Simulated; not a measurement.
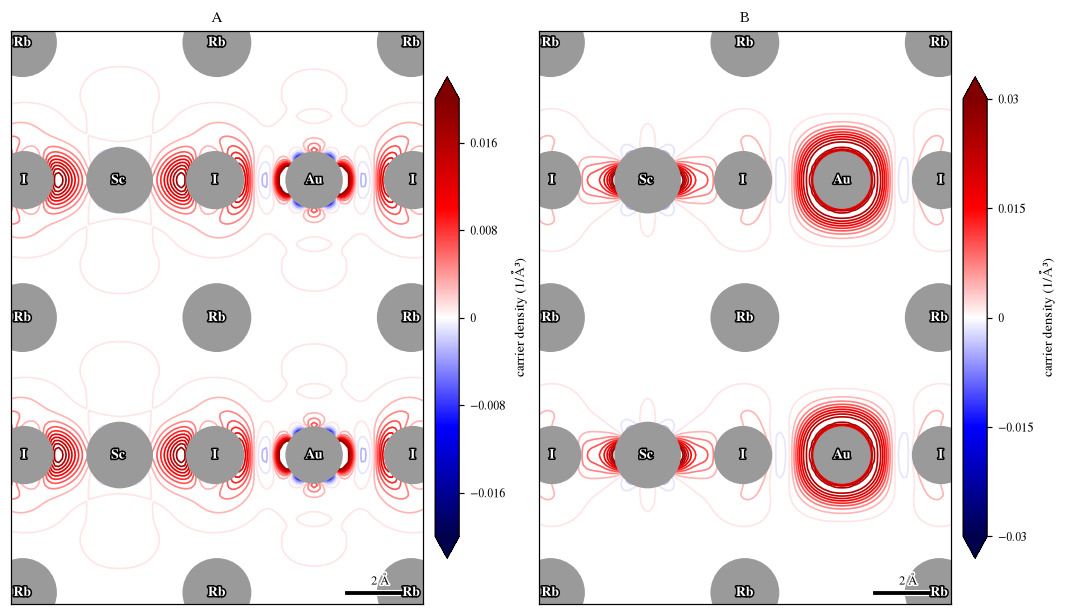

Rb$_{2}$ScAuI$_{6}$, doped once with holes and once with electrons (0.5 e in the calculation's cell of 10 atoms, uniform background, atoms fixed). Each panel shows the carrier's density (positive where it sits) on the (101) plane of the conventional cell; grey discs cover the cores. Cores are masked to 1.0 Å (Rb), 1.0 Å (Sc), 0.9 Å (Au) and 0.9 Å (I).

Space group Fm-3m. The cell comes from a database of computed structures, not from a measurement.

Method: DFT r2SCAN, scalar-relativistic, plane waves, PAW.

Which panel shows the hole and which the electron?

Answer. A is the hole: outside the cores it is densest at the edge of the masked core of Au; it divides as I about 80 %, Au about 10 %, Rb little and Sc little. B is the electron: outside the cores it is densest at the edge of the masked core of Sc; it divides as I about 70 %, Au about 20 %, Sc about 10 % and Rb little. Shares are sums over atomic cells sized by the Bader volumes, which fill 15 % (Rb), under 10 % (Sc), under 10 % (Au) and 75 % (I) of the cell, so only an excess over these marks a preference; they are shares of the net change, screening included, and the band-edge orbitals themselves can be more concentrated.

Run times: 83 s (hole) and 93 s (electron), on 2 threads of Arm Neoverse N1, with other jobs on the host.
